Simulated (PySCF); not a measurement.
# SOF2 (SMILES O=S(F)F): r2SCAN/STO-3G

What is the vertical ionisation energy of SOF2 at r2SCAN/STO-3G? The job is set up through a Python script.

The results are computed with PySCF 2.14.0.

13 further runs of the same task are left out: 4 that didn't finish, 9 set aside as unsound or not needed.

## 1. The molecule

The species is SOF2 (4 atoms), meant as a singlet with charge 0. As SMILES, `O=S(F)F`. The shape is that of a PBE0-D4/def2-TZVP optimisation.

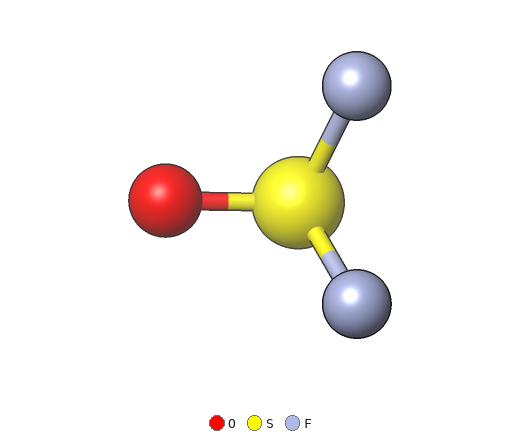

Viewed from a chosen angle; oxygen red, sulfur yellow, fluorine light blue.

## 2. The energy at r2SCAN/STO-3G

job.py reads:

```python
# O=S(F)F
from pyscf import gto, dft

mol = gto.M(
    atom='O 0.932400 0.066600 -1.017800; S -0.151300 -0.426200 -0.245700; F -1.124400 0.804200 0.000400; F 0.343300 -0.444600 1.263100',
    max_memory=1860,
    basis='sto-3g',
    verbose=4,
)

myscf = dft.RKS(mol)
myscf.xc = 'r2scan'
myscf.grids.level = 5
myscf.conv_tol = 1e-10
myscf.kernel()
if not myscf.converged:
    myscf = myscf.newton().run(myscf.mo_coeff, myscf.mo_occ)

e_final = myscf.e_tot
print(f'total energy: {e_final:.8f} hartree')
```

Command:

```
$ OMP_NUM_THREADS=1 python job.py
```

Log:

```text
PySCF version 2.14.0

[INPUT] num. atoms = 4
[INPUT] num. electrons = 42
[INPUT] charge = 0
[INPUT] spin (= nelec alpha-beta = 2S) = 0
[INPUT] symmetry False subgroup None
[INPUT] Mole.unit = angstrom
[INPUT] Symbol           X                Y                Z      unit          X                Y                Z       unit  Magmom
[INPUT]  1 O      0.932400000000   0.066600000000  -1.017800000000 AA    1.761980638544   0.125855759896  -1.923363249582 Bohr   0.0
[INPUT]  2 S     -0.151300000000  -0.426200000000  -0.245700000000 AA   -0.285915562647  -0.805401274290  -0.464305708806 Bohr   0.0
[INPUT]  3 F     -1.124400000000   0.804200000000   0.000400000000 AA   -2.124808054461   1.519717749375   0.000755890450 Bohr   0.0
[INPUT]  4 F      0.343300000000  -0.444600000000   1.263100000000 AA    0.648742978563  -0.840172234982   2.386913067938 Bohr   0.0

nuclear repulsion = 193.929517224793
number of shells = 14
number of NR pGTOs = 72
number of NR cGTOs = 24
basis = sto-3g
ecp = {}

******** <class 'pyscf.dft.rks.RKS'> ********
method = RKS
initial guess = minao
damping factor = 0
level_shift factor = 0
DIIS = <class 'pyscf.scf.diis.CDIIS'>
diis_start_cycle = 1
diis_space = 8
diis_damp = 0
SCF conv_tol = 1e-10
SCF conv_tol_grad = None
SCF max_cycles = 50
direct_scf = True
direct_scf_tol = 1e-13
XC library pyscf.dft.libxc version 7.0.0
    S. Lehtola, C. Steigemann, M. J.T. Oliveira, and M. A.L. Marques.,  SoftwareX 7, 1–5 (2018)
XC functionals = r2scan
    J. W. Furness, A. D. Kaplan, J. Ning, J. P. Perdew, and J. Sun.,  J. Phys. Chem. Lett. 11, 8208-8215 (2020)
    J. W. Furness, A. D. Kaplan, J. Ning, J. P. Perdew, and J. Sun.,  J. Phys. Chem. Lett. 11, 9248-9248 (2020)
    J. W. Furness, A. D. Kaplan, J. Ning, J. P. Perdew, and J. Sun.,  J. Phys. Chem. Lett. 11, 8208-8215 (2020)
    J. W. Furness, A. D. Kaplan, J. Ning, J. P. Perdew, and J. Sun.,  J. Phys. Chem. Lett. 11, 9248-9248 (2020)
radial grids:
    Treutler-Ahlrichs [JCP 102, 346 (1995); DOI:10.1063/1.469408] (M4) radial grids

becke partition: Becke, JCP 88, 2547 (1988); DOI:10.1063/1.454033
pruning grids: <function nwchem_prune>
grids dens level: 5
symmetrized grids: False
atomic radii adjust function: <function treutler_atomic_radii_adjust>
small_rho_cutoff = 0
Set gradient conv threshold to 1e-05
Initial guess from minao.
tot grids = 173784
init E= -665.289315655793
  HOMO = -0.324900883867322  LUMO = 0.00247283294803627  gap/eV = 8.90829
cycle= 1 E= -664.143122755283  delta_E= 1.15  |g|= 0.884  |ddm|= 3.16
  HOMO = 0.0317519657489242  LUMO = 0.193004367114017  gap/eV = 4.38790
cycle= 2 E= -662.11924904339  delta_E= 2.02  |g|= 2.92  |ddm|=  4.4
  HOMO = -0.0375019288443133  LUMO = 0.150247204482044  gap/eV = 5.10891
cycle= 3 E= -664.133143767503  delta_E= -2.01  |g|= 0.944  |ddm|= 3.81
  HOMO = -0.0630381241463458  LUMO = 0.148099355716402  gap/eV = 5.74534
cycle= 4 E= -664.429621472807  delta_E= -0.296  |g|= 0.256  |ddm|= 1.64
  HOMO = -0.0814332781016814  LUMO = 0.140115586492462  gap/eV = 6.02865
cycle= 5 E= -664.4486608751  delta_E= -0.019  |g|= 0.0383  |ddm|= 0.283
  HOMO = -0.0840518755595754  LUMO = 0.140291380898361  gap/eV = 6.10469
cycle= 6 E= -664.449119571583  delta_E= -0.000459  |g|= 0.000396  |ddm|= 0.0529
  HOMO = -0.0840882639765821  LUMO = 0.14021423161948  gap/eV = 6.10358
cycle= 7 E= -664.449119629417  delta_E= -5.78e-08  |g|= 0.000162  |ddm|= 0.00103
  HOMO = -0.084089145690609  LUMO = 0.140214022020931  gap/eV = 6.10360
cycle= 8 E= -664.449119638452  delta_E= -9.04e-09  |g|= 7.21e-05  |ddm|= 0.000421
  HOMO = -0.0840898243630019  LUMO = 0.140214016614091  gap/eV = 6.10362
cycle= 9 E= -664.449119640678  delta_E= -2.23e-09  |g|= 4.98e-06  |ddm|= 0.000138
  HOMO = -0.0840897079389855  LUMO = 0.14021387122381  gap/eV = 6.10361
cycle= 10 E= -664.449119640687  delta_E= -8.41e-12  |g|= 7.23e-08  |ddm|= 7.77e-06
  HOMO = -0.0840897022215412  LUMO = 0.14021386646087  gap/eV = 6.10361
Extra cycle  E= -664.449119640687  delta_E=    0  |g|= 1.78e-07  |ddm|= 3.79e-07
converged SCF energy = -664.449119640687
total energy: -664.44911964 hartree
```

It took 4.5 s on 1 thread of Arm Neoverse V2, shared host; peak memory 0.22 GiB.

## 3. The doublet cation, same level

job.py reads:

```python
from pyscf import gto, dft

mol = gto.M(
    atom='''
O      0.932400     0.066600    -1.017800
S     -0.151300    -0.426200    -0.245700
F     -1.124400     0.804200     0.000400
F      0.343300    -0.444600     1.263100
''',
    max_memory=1860,
    spin=1,
    basis='sto-3g',
    charge=1,
    verbose=3,
)

myscf = dft.UKS(mol, xc='r2scan')
myscf.grids.level = 5
myscf.conv_tol = 1e-10
myscf.kernel()
if not myscf.converged:
    myscf = myscf.newton().run(myscf.mo_coeff, myscf.mo_occ)

etot = myscf.e_tot
print('E = %.10f Eh' % etot)
```

Command:

```
$ OMP_NUM_THREADS=1 python job.py
```

Log:

```text
WARN: HOMO -0.324900883867324 >= LUMO -0.324900883867323

WARN: HOMO -0.396052531098415 >= LUMO -0.39598739146961

converged SCF energy = -664.180153287629  <S^2> = 0.75777214  2S+1 = 2.0077571
E = -664.1801532876 Eh
```

Wall time 9.3 s (1 thread of Arm Neoverse V2, shared host); peak memory 0.24 GiB.

## 4. What came out

Level: r2SCAN/STO-3G.

| quantity | value |
| --- | --- |
| singlet SOF2: total energy | -664.44912 Eh |
| singlet SOF2: dipole moment | 1.66 D |
| singlet SOF2: HOMO energy | -2.29 eV |
| singlet SOF2: LUMO energy | 3.82 eV |
| singlet SOF2: HOMO–LUMO gap | 6.10 eV |
| doublet cation: total energy | -664.18015 Eh |
| doublet cation: HOMO energy (highest over α and β) | -13.99 eV |
| doublet cation: LUMO energy (lowest over α and β) | -12.19 eV |
| doublet cation: ⟨S²⟩ | 0.758 |
| vertical ionisation energy (to the doublet cation) | 7.319 eV |

What this shows: The vertical ionisation energy comes to 7.32 eV (169 kcal/mol). The negative HOMO energy of the first species, 2.29 eV, lies 5.03 eV below that difference. In a minimal basis such a difference can be off by several eV, whatever the method. Mulliken charges (singlet SOF2) run from -0.45 on O1 to +0.86 on S2.
